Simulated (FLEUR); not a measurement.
## CrWN2: a ladder in all numerical settings together

Aim: see how far the moments of CrWN2 move with all numerical settings together, and what each rung costs.

Method: PBE with U = 2.8 eV on Cr d (around mean field); all-electron FLAPW, Dirac cores, scalar-relativistic bands, in FLEUR MaX-R8.1.

### Step 1. Set-up

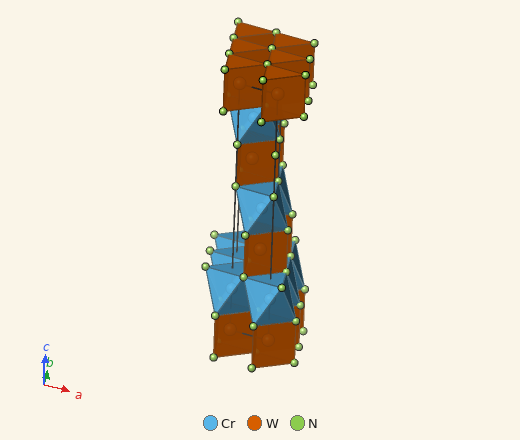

The cell as given, slightly off an axis (chromium blue, tungsten orange, nitrogen green). 1×2×1 cells are drawn. This picture shows the conventional cell, with its axes. Bonds to atoms that aren't drawn are left out. Some periodic images of atoms are drawn too.

Structure file:

```cif
data_structure
_symmetry_space_group_name_H-M 'P 1'
_symmetry_Int_Tables_number 1
_cell_length_a 5.5790
_cell_length_b 5.5790
_cell_length_c 5.5790
_cell_angle_alpha 29.671
_cell_angle_beta 29.671
_cell_angle_gamma 29.671
_cell_volume 37.67
loop_
_atom_site_label
_atom_site_type_symbol
_atom_site_fract_x
_atom_site_fract_y
_atom_site_fract_z
_atom_site_occupancy
Cr1 Cr 0.83209 0.83209 0.83209 1
W2 W 0.99839 0.99839 0.99839 1
N3 N 0.41695 0.41695 0.41695 1
N4 N 0.24737 0.24737 0.24737 1
```

The cell comes from a database of computed structures and need not be the stable phase.

### Step 2. Rung 1 (Kmax 2.79 1/bohr, mesh 4×4×4), start ferro +

Kmax, the angular cutoffs and the mesh rise along the ladder, not all at every rung.

inpgen writes inp.xml from crystal.txt; cutoffs, mixing, functional, smearing and local orbitals are then set in the file. The k list default-1 (kpts.xml, not shown) is a Γ-centred 4×4×4 mesh; where the ranks do not divide the number of points, some are split in two of half the weight.

Input file inp.xml:

```
<?xml version="1.0" encoding="UTF-8" standalone="no"?>
<fleurInput fleurInputVersion="0.39">
   <comment>
      CrWN2
   </comment>
   <calculationSetup>
      <cutoffs Kmax="2.79" Gmax="8.4" GmaxXC="8.4" numbands="0"/>
      <scfLoop itmax="130" minDistance="0.0001" maxIterBroyd="15" imix="Anderson" alpha="0.05" precondParam="0.0" spinf="2.0" sdNocoIR="T"/>
      <coreElectrons ctail="T" frcor="F" kcrel="0" coretail_lmax="0"/>
      <xcFunctional name="pbe" relativisticCorrections="F"/>
      <magnetism jspins="2"/>
      <soc l_soc="F" theta="0.0" phi="0.0" spav="F"/>
      <expertModes spex="0" secvar="F"/>
      <geometryOptimization l_f="F" forcealpha="1.0" forcemix="BFGS" epsdisp="0.00001" epsforce="0.00001"/>
      <ldaU l_linMix="F" mixParam="0.05" spinf="1.0"/>
   </calculationSetup>
   <cell>
      <bzIntegration valenceElectrons="38.0" mode="hist" fermiSmearingEnergy="0.00183747">
         <kPointListSelection listName="default-1"/>
         <xi:include xmlns:xi="http://www.w3.org/2001/XInclude" href="kpts.xml"> </xi:include>
      </bzIntegration>
      <xi:include xmlns:xi="http://www.w3.org/2001/XInclude" href="sym.xml"> </xi:include>
      <bulkLattice scale="1.0">
         <bravaisMatrix>
            <row-1>    2.6993922388361526     1.5584948357496962    10.0713841180591679</row-1>
            <row-2>   -2.6993922388361526     1.5584948357496962    10.0713841180591679</row-2>
            <row-3>    0.0000000000000000    -3.1169896714993923    10.0713841180591679</row-3>
         </bravaisMatrix>
      </bulkLattice>
   </cell>
   <atomSpecies>
      <species name="Chromium (3.000" element="Cr" atomicNumber="24">
         <mtSphere radius="2.48" gridPoints="819" logIncrement="0.015"/>
         <atomicCutoffs lmax="6" lnonsphr="4"/>
         <electronConfig flipSpins="F">
            <coreConfig>(1s1/2) (2s1/2) (2p1/2) (2p3/2)</coreConfig>
            <valenceConfig>(3s1/2) (3p1/2) (3p3/2) (4s1/2) (3d3/2) (3d5/2)</valenceConfig>
            <stateOccupation state="(4s1/2)" spinUp="0.5" spinDown="0.5"/>
            <stateOccupation state="(3d3/2)" spinUp="1.0" spinDown="1.0"/>
            <stateOccupation state="(3d5/2)" spinUp="3.0" spinDown="0.0"/>
         </electronConfig>
         <energyParameters s="4" p="4" d="3" f="4"/>
         <ldaU l="2" U="2.8" J="0.0" l_amf="T"/>
         <lo type="SCLO" l="0" n="3" eDeriv="0"/>
         <lo type="SCLO" l="1" n="3" eDeriv="0"/>
      </species>
      <species name="Tungsten (W)" element="W" atomicNumber="74">
         <mtSphere radius="2.53" gridPoints="837" logIncrement="0.016"/>
         <atomicCutoffs lmax="6" lnonsphr="4"/>
         <electronConfig flipSpins="F">
            <coreConfig>(1s1/2) (2s1/2) (2p1/2) (2p3/2) (3s1/2) (3p1/2) (3p3/2) (4s1/2) (3d3/2) (3d5/2) (4p1/2) (4p3/2) (4d3/2) (4d5/2) (4f5/2) (4f7/2)</coreConfig>
            <valenceConfig>(5s1/2) (5p1/2) (5p3/2) (6s1/2) (5d3/2) (5d5/2)</valenceConfig>
            <stateOccupation state="(5d3/2)" spinUp="0.800000" spinDown="0.800000"/>
            <stateOccupation state="(5d5/2)" spinUp="1.200000" spinDown="1.200000"/>
         </electronConfig>
         <energyParameters s="6" p="6" d="5" f="5"/>
         <lo type="SCLO" l="0" n="5" eDeriv="0"/>
         <lo type="SCLO" l="1" n="5" eDeriv="0"/>
      </species>
      <species name="Nitrogen (N)" element="N" atomicNumber="7">
         <mtSphere radius="1.4" gridPoints="463" logIncrement="0.022"/>
         <atomicCutoffs lmax="6" lnonsphr="4"/>
         <electronConfig flipSpins="F">
            <coreConfig>(1s1/2)</coreConfig>
            <valenceConfig>(2s1/2) (2p1/2) (2p3/2)</valenceConfig>
            <stateOccupation state="(2p1/2)" spinUp="0.500000" spinDown="0.500000"/>
            <stateOccupation state="(2p3/2)" spinUp="1.000000" spinDown="1.000000"/>
         </electronConfig>
         <energyParameters s="2" p="2" d="3" f="4"/>
      </species>
   </atomSpecies>
   <atomGroups>
      <atomGroup species="Chromium (3.000">
         <relPos label="                   1">-.1679060000 -.1679060000 -.1679060000</relPos>
         <force calculate="T" relaxXYZ="TTT"/>
      </atomGroup>
      <atomGroup species="Tungsten (W)">
         <relPos label="                   2">-.0016120000 -.0016120000 -.0016120000</relPos>
         <force calculate="T" relaxXYZ="TTT"/>
      </atomGroup>
      <atomGroup species="Nitrogen (N)">
         <relPos label="                   3">.4169510000 .4169510000 .4169510000</relPos>
         <force calculate="T" relaxXYZ="TTT"/>
      </atomGroup>
      <atomGroup species="Nitrogen (N)">
         <relPos label="                   4">.2473680000 .2473680000 .2473680000</relPos>
         <force calculate="T" relaxXYZ="TTT"/>
      </atomGroup>
   </atomGroups>
   <output dos="F" band="F" slice="F">
      <bandDOS minEnergy="-.5*Htr" maxEnergy="0.5*Htr" sigma="0.015" storeEVData="T"/>
      <plotting iplot="0" polar="F">
         <plot TwoD="T" vec1="  1.0  0.0  0.0" vec2="  0.0  1.0  0.0" vec3="  0.0  0.0  1.0" zero="  0.0  0.0  0.0" file="plot"/>
      </plotting>
      <moessbauerParams electricFieldGradient="F" isomerShift="F" coreHyperfine="F" valenceHyperfine="F"/>
   </output>
</fleurInput>
```

Input file crystal.txt:

```
CrWN2
&input film=F cartesian=F /
1.42845685610  0.82471995040  5.32954695760
-1.42845685610  0.82471995040  5.32954695760
0.00000000000  -1.64943990080  5.32954695760
1.8897261246
1.0 1.0 1.0

4
24 0.83209400000  0.83209400000  0.83209400000 : 3.000
74 0.99838800000  0.99838800000  0.99838800000
7 0.41695100000  0.41695100000  0.41695100000
7 0.24736800000  0.24736800000  0.24736800000

&kpt div1=4 div2=4 div3=4 gamma=T /
```

Started as:

```console
> OMP_NUM_THREADS=1 inpgen -f crystal.txt > inpgen.log  # inp.xml is then edited as shown
> OMP_NUM_THREADS=1 mpirun -n 4 fleur_MPI > fleur.log
```

Output:

```text
Welcome to FLEUR        (www.flapw.de)
      MaX-Release 8.1          (www.max-centre.eu)

 ========== k-point set info ==========
 Selected k-point list: default-1
 k-point list type: mesh
 0 x 0 x 0
 Number of k points: 16

 ------------Calculation Setup---------------------------
 Number of MPI-tasks      :            4
 Number of PE/node        :            4
 Number of OMP-threads    :            1
 k-points in parallel     :            4
 pe's per k-point         :            1
 No of k-point loops      :            4
 Eigenvalue solver        :       lapack
 Number of basis functions:          126
 Approximate size of matrices (H+S) per k-point:         0.000 GB
 --------------------------------------------------------
 no density matrix found ... skipping LDA+U
 Reset of history
 Iteration:     1   Distance:      43.92273339 me/bohr^3
 Iteration:     2   Distance:      28.93768475 me/bohr^3
 Iteration:     3   Distance:      25.26564799 me/bohr^3
 Iteration:     4   Distance:      27.73754167 me/bohr^3
 Iteration:     5   Distance:      13.14509193 me/bohr^3
 Iteration:     6   Distance:      10.60431530 me/bohr^3
 Iteration:     7   Distance:       7.21951299 me/bohr^3
 Iteration:     8   Distance:       6.51466432 me/bohr^3
 Iteration:     9   Distance:       2.43679433 me/bohr^3
 Iteration:    10   Distance:       2.12293599 me/bohr^3
[... 32 iterations left out ...]
 Iteration:    43   Distance:       0.00173453 me/bohr^3
 Iteration:    44   Distance:       0.00106672 me/bohr^3
 Iteration:    45   Distance:       0.00099570 me/bohr^3
 Iteration:    46   Distance:       0.00060834 me/bohr^3
 Iteration:    47   Distance:       0.00052655 me/bohr^3
 Iteration:    48   Distance:       0.00030803 me/bohr^3
 Iteration:    49   Distance:       0.00016779 me/bohr^3
 Iteration:    50   Distance:       0.00010993 me/bohr^3
 Iteration:    51   Distance:       0.00010389 me/bohr^3
 Iteration:    52   Distance:       0.00004848 me/bohr^3

 ********************************************************************
 Run finished successfully
 Stop message:
   all done
 ********************************************************************

--- out.xml (last complete iteration) ---
<iteration numberForCurrentRun="   52" overallNumber="   52">
         [... left out ...]
         <bandgap value="0.0061121869" units="eV"/>
         <sumValenceSingleParticleEnergies value="-16.0990407830" units="Htr"/>
         <FermiEnergy value="0.5045881489" units="Htr"/>
         <valenceDensity>
            <mtCharges spin="1">
               <mtCharge atomType="1" total="7.7263315" s="1.1680923" p="3.2420413" d="3.2152638" f="0.0646723"/>
               <mtCharge atomType="2" total="6.2233388" s="1.1926928" p="3.2159568" d="1.6752131" f="0.0933348"/>
               <mtCharge atomType="3" total="1.5238844" s="0.5596455" p="0.9570611" d="0.0057098" f="0.0011901"/>
               <mtCharge atomType="4" total="1.5144182" s="0.5619198" p="0.9441807" d="0.0068709" f="0.0011703"/>
            </mtCharges>
            <mtCharges spin="2">
               <mtCharge atomType="1" total="5.6642779" s="1.1554263" p="3.2319702" d="1.1847353" f="0.0576055"/>
               <mtCharge atomType="2" total="6.2202195" s="1.1898234" p="3.2122754" d="1.6874213" f="0.0889361"/>
               <mtCharge atomType="3" total="1.4791243" s="0.5578450" p="0.9144166" d="0.0056337" f="0.0010312"/>
               <mtCharge atomType="4" total="1.4779888" s="0.5604981" p="0.9096289" d="0.0066056" f="0.0010574"/>
            </mtCharges>
            <spinDependentCharge spin="1" total="20.1211015" interstitial="3.1331287" mtSpheres="16.9879728"/>
            <spinDependentCharge spin="2" total="17.8788985" interstitial="3.0372881" mtSpheres="14.8416104"/>
            <totalCharge value="38.0000000000"/>
         </valenceDensity>
         [... left out ...]
         <magneticMomentsInMTSpheres units="muBohr">
            <globalMagMoment atomType="1" vec="0.00000   0.00000   2.06205"/>
            <localMagMoment atomType="1" vec="0.00000   0.00000   2.06205"/>
            <globalMagMoment atomType="2" vec="0.00000   0.00000   0.00312"/>
            <localMagMoment atomType="2" vec="0.00000   0.00000   0.00312"/>
            <globalMagMoment atomType="3" vec="0.00000   0.00000   0.04476"/>
            <localMagMoment atomType="3" vec="0.00000   0.00000   0.04476"/>
            <globalMagMoment atomType="4" vec="0.00000   0.00000   0.03643"/>
            <localMagMoment atomType="4" vec="0.00000   0.00000   0.03643"/>
         </magneticMomentsInMTSpheres>
         [... left out ...]
         <totalEnergy value="   -17325.8415406056" units="Htr">
            <sumOfEigenvalues value="   -10556.7341890665">
               <coreElectrons value="-10540.6351482834"/>
               <valenceElectrons value="-16.0990407830"/>
            </sumOfEigenvalues>
            <densityCoulombPotentialIntegral value="-29437.3112715531"/>
            <densityEffectivePotentialIntegral value="-29943.9284363857"/>
            <chargeDenXCDenIntegral value="-387.8664447017"/>
            <FockExchangeEnergyValence value="0.0000000000"/>
            <FockExchangeEnergyCore value="0.0000000000"/>
         [... left out ...]
            <dftUCorrection value="-0.2541839002"/>
            <tkbTimesEntropy value="0.0008131135"/>
            <freeEnergy value="-17325.8423537192"/>
            <extrapolationTo0K value="-17325.8419471624"/>
         </totalEnergy>
         [... left out ...]
         <ldaUDensityMatrixConvergence>
            <distance spin="1" distance="0.000002"/>
            <distance spin="2" distance="0.000002"/>
         </ldaUDensityMatrixConvergence>
         <densityConvergence units="me/bohr^3">
            <chargeDensity spin="1" distance="0.0000299290"/>
            <chargeDensity spin="2" distance="0.0000349590"/>
            <overallChargeDensity distance="0.0000484772"/>
            <spinDensity distance="0.0000434248"/>
         </densityConvergence>
      </iteration>
```

It took 19 s on 4 MPI ranks of Arm Neoverse V2, shared host; peak memory 0.24 GiB; 74 s of CPU time.

Spin moment in the muffin-tin sphere by atom:

```
atom  spin moment in the muffin-tin sphere (μB)
 Cr1                                       2.06
  W2                                       0.00
  N3                                       0.04
  N4                                       0.04
```

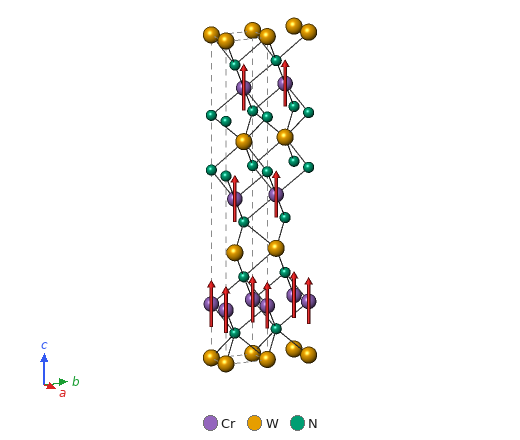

Spin moment in the muffin-tin sphere as arrows, the longest 2.06 μB. Up and down stand for the sign. Arrows give size and sign along the axis of quantisation, drawn up and down the page. Bonds to atoms that aren't drawn are left out. 1×2×1 conventional cells are drawn. Some periodic images of atoms are drawn too.

Numbers from this step:

- free energy: -471460.1883 eV
- program's band gap on this mesh (in a metal only a level spacing): 0.006112 eV
- magnetization: 2.242 μB
- final state: ferromagnetic

After 52 cycles the largest moment stands at 2.06 μB.

### Step 3. Rung 2 (Kmax 3.43 1/bohr, mesh 6×6×6), start ferro +

The k list default-1 (kpts.xml, not shown) is a Γ-centred 6×6×6 mesh.

Edit inp.xml of step 2 so:

```diff
@@ -6,3 +6,3 @@
    <calculationSetup>
-      <cutoffs Kmax="2.79" Gmax="8.4" GmaxXC="8.4" numbands="0"/>
+      <cutoffs Kmax="3.43" Gmax="10.3" GmaxXC="10.3" numbands="0"/>
       <scfLoop itmax="130" minDistance="0.0001" maxIterBroyd="15" imix="Anderson" alpha="0.05" precondParam="0.0" spinf="2.0" sdNocoIR="T"/>
@@ -33,3 +33,3 @@
          <mtSphere radius="2.48" gridPoints="819" logIncrement="0.015"/>
-         <atomicCutoffs lmax="6" lnonsphr="4"/>
+         <atomicCutoffs lmax="6" lnonsphr="6"/>
          <electronConfig flipSpins="F">
@@ -48,3 +48,3 @@
          <mtSphere radius="2.53" gridPoints="837" logIncrement="0.016"/>
-         <atomicCutoffs lmax="6" lnonsphr="4"/>
+         <atomicCutoffs lmax="6" lnonsphr="6"/>
          <electronConfig flipSpins="F">
@@ -61,3 +61,3 @@
          <mtSphere radius="1.4" gridPoints="463" logIncrement="0.022"/>
-         <atomicCutoffs lmax="6" lnonsphr="4"/>
+         <atomicCutoffs lmax="6" lnonsphr="6"/>
          <electronConfig flipSpins="F">
```

Edit crystal.txt of step 2 so:

```diff
@@ -14,2 +14,2 @@
 
-&kpt div1=4 div2=4 div3=4 gamma=T /
+&kpt div1=6 div2=6 div3=6 gamma=T /
```

Output:

```text
[banner, memory and clock lines left out]
Welcome to FLEUR        (www.flapw.de)
      MaX-Release 8.1          (www.max-centre.eu)

 ========== k-point set info ==========
 Selected k-point list: default-1
 k-point list type: mesh
 6 x 6 x 6
 Number of k points: 32

 [... set-up left out ...]
 no density matrix found ... skipping LDA+U
 Reset of history
 Iteration:     1   Distance:      46.44700081 me/bohr^3
 Iteration:     2   Distance:      30.18070744 me/bohr^3
 Iteration:     3   Distance:      25.28067925 me/bohr^3
 Iteration:     4   Distance:      28.97694779 me/bohr^3
 Iteration:     5   Distance:      13.40270680 me/bohr^3
 Iteration:     6   Distance:       9.74826703 me/bohr^3
 Iteration:     7   Distance:       5.92794065 me/bohr^3
 Iteration:     8   Distance:       2.50534094 me/bohr^3
[... lines left out ...]
[... 15 iterations left out ...]
[... lines left out ...]
 Iteration:    30   Distance:       0.00029651 me/bohr^3
 Iteration:    31   Distance:       0.00026734 me/bohr^3
 Iteration:    32   Distance:       0.00014916 me/bohr^3
 Iteration:    33   Distance:       0.00011191 me/bohr^3
 Iteration:    34   Distance:       0.00014306 me/bohr^3
 Iteration:    35   Distance:       0.00009084 me/bohr^3

 ********************************************************************
 Run finished successfully
 Stop message:
   all done
 ********************************************************************

--- out.xml (last complete iteration) ---
<iteration numberForCurrentRun="   35" overallNumber="   35">
         [... left out ...]
         <bandgap value="0.0033418207" units="eV"/>
         <sumValenceSingleParticleEnergies value="-14.3046507649" units="Htr"/>
         <FermiEnergy value="0.5436298726" units="Htr"/>
         [... left out ...]
         <magneticMomentsInMTSpheres units="muBohr">
            <globalMagMoment atomType="1" vec="0.00000   0.00000   2.04676"/>
            <globalMagMoment atomType="2" vec="0.00000   0.00000  -0.00785"/>
            <globalMagMoment atomType="3" vec="0.00000   0.00000   0.05385"/>
            <globalMagMoment atomType="4" vec="0.00000   0.00000   0.04714"/>
         </magneticMomentsInMTSpheres>
         [... left out ...]
         <totalEnergy value="   -17326.3052146001" units="Htr">
            <sumOfEigenvalues value="   -10550.1834650853">
               <coreElectrons value="-10535.8788143204"/>
               <valenceElectrons value="-14.3046507649"/>
            </sumOfEigenvalues>
         [... left out ...]
            <freeEnergy value="-17326.3056204431"/>
            <extrapolationTo0K value="-17326.3054175216"/>
         </totalEnergy>
         [... left out ...]
         <ldaUDensityMatrixConvergence>
            <distance spin="1" distance="0.000000"/>
            <distance spin="2" distance="0.000002"/>
         </ldaUDensityMatrixConvergence>
         <densityConvergence units="me/bohr^3">
            <chargeDensity spin="1" distance="0.0000450630"/>
            <chargeDensity spin="2" distance="0.0000474348"/>
            <overallChargeDensity distance="0.0000908383"/>
            <spinDensity distance="0.0000176029"/>
         </densityConvergence>
      </iteration>
```

Run time: 27 s. Hardware: 4 MPI ranks; peak memory 0.25 GiB.

Spin moment in the muffin-tin sphere by atom:

```
atom  spin moment in the muffin-tin sphere (μB)
 Cr1                                       2.05
  W2                                      -0.01
  N3                                       0.05
  N4                                       0.05
```

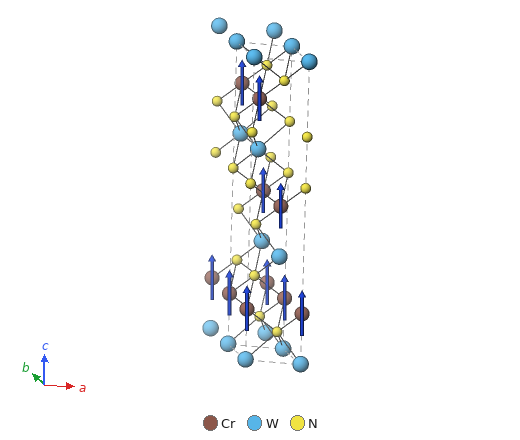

Spin moment in the muffin-tin sphere as arrows, the longest 2.05 μB. Up and down stand for the sign. Arrows give size and sign along the axis of quantisation, drawn up and down the page. Bonds to atoms that aren't drawn are left out. 1×2×1 conventional cells are drawn. Some periodic images of atoms are drawn too.

Numbers from this step:

```
free energy                                                       : -471472.7945 eV
program's band gap on this mesh (in a metal only a level spacing) : 0.003342 eV
magnetization                                                     : 2.210 μB
final state                                                       : ferromagnetic
```

The largest moment moves by -0.02 μB from rung 1, at 1.4 times its CPU time.

(Part 1 of 2 ends here.)

[Logs and program files are shortened in this print: banners, set-up blocks, solver, clock and traceback lines can be left out without a mark of their own.]

[Logs are printed without paths, hosts, clocks, repeated set-up lines and the standing remarks that a program may print on its own settings, such as how far it seeks lower states.]

[Hosts, paths, dates, database ids (printed as entryN), source tags and the programs' standing remarks are cut or masked in the printed files.]

[Where a cell is said to come from a database of computed structures, the database is the Materials Project.]
